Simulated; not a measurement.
The calculation's input:

```
crystal:
  lattice:
    - [4.4620250523, 0.0, 0.0]
    - [-2.2310125262, 3.8642270477, 0.0]
    - [0.0, 0.0, 6.05529259]
  atoms:
    - { symbol: Ba, position: [0.3333333333, 0.6666666667, 0.25] }
    - { symbol: Ba, position: [0.6666666667, 0.3333333333, 0.75] }
    - { symbol: H, position: [0.0, 0.0, 0.0] }
    - { symbol: H, position: [0.0, 0.0, 0.5] }
    - { symbol: H, position: [0.6666666667, 0.3333333333, 0.25] }
    - { symbol: H, position: [0.3333333333, 0.6666666667, 0.75] }
hamiltonian:
  xc: revpbe
  pseudopotentials: { kind: paw }
kpoints:
  mp_grid: { grid: [7, 7, 5] }
scf:
  occupations: { method: fermi_dirac, width: 0.05 }
output:
  forces: true
  stress: true
  write_density: true
  write_potential: true
  elf: true
  volumetric_format: npy
relax:
  f_tol: 0.01
  max_steps: 40
  cell: { stress_tol: 0.05 }
```

Command:

```sh
dft run input.yaml --threads 2 --pin off --max-ram 5632MiB --backend cpu --events-out ev --progress --plain --runs-dir out
```

Below, planes, directions and counts refer to the conventional cell (a = 4.47 Å, b = 4.47 Å, c = 6.19 Å, α = 90.00°, β = 90.00°, γ = 120.00°).

The fields are those of the run's last geometry, not of the input's.

Space group P6₃/mmc; a structure from a database of computed crystals, not necessarily the ambient phase.

Computed with an electronic-structure code, Kohn-Sham DFT of a periodic cell, revPBE, built-in PAW.

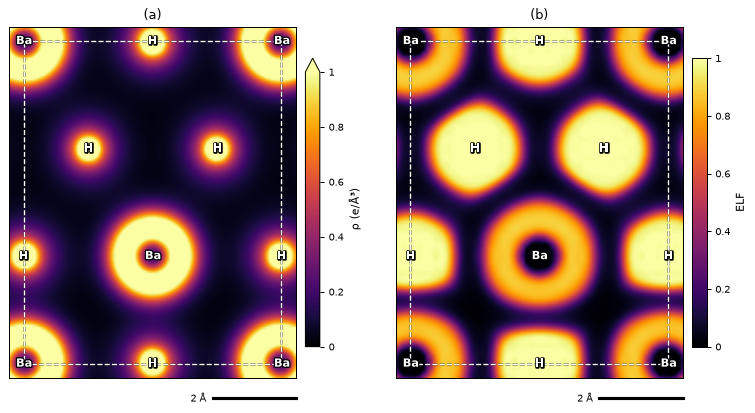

BaH2. (a) valence pseudo-density; (b) ELF on the (110) plane of the conventional cell.

The density is the valence pseudo-density of a PAW calculation; it isn't the true density close to the nuclei.

Describe what can be read from this map.

The section cuts through Ba and H sites.
Ba–H (2.58 Å): ρ at the midpoint is about 0.28 e/Å³; the ELF climbs to about 1 towards the hydrogen: a hydride-like H with a filled shell, bound largely ionically.
Between the atoms the lowest density in this plane is 0.03 e/Å³.
The features right at Ba lie inside the PAW spheres, where the map follows smoothed inner orbitals and isn't to be read closely.

Does the calculation make it a metal, or give it a gap?

It is gapped, with a Kohn–Sham gap of 2.0 eV on the k-point mesh, an upper bound to the gap of this method.

Cost: the revPBE cell relaxation behind this (6 atoms in its input) needed 4.5 s of wall time on 2 threads of Intel Xeon 6975P-C (Granite Rapids), with a peak memory of 0.42 GiB. The host was shared, so the time is rough. The program was a development build.
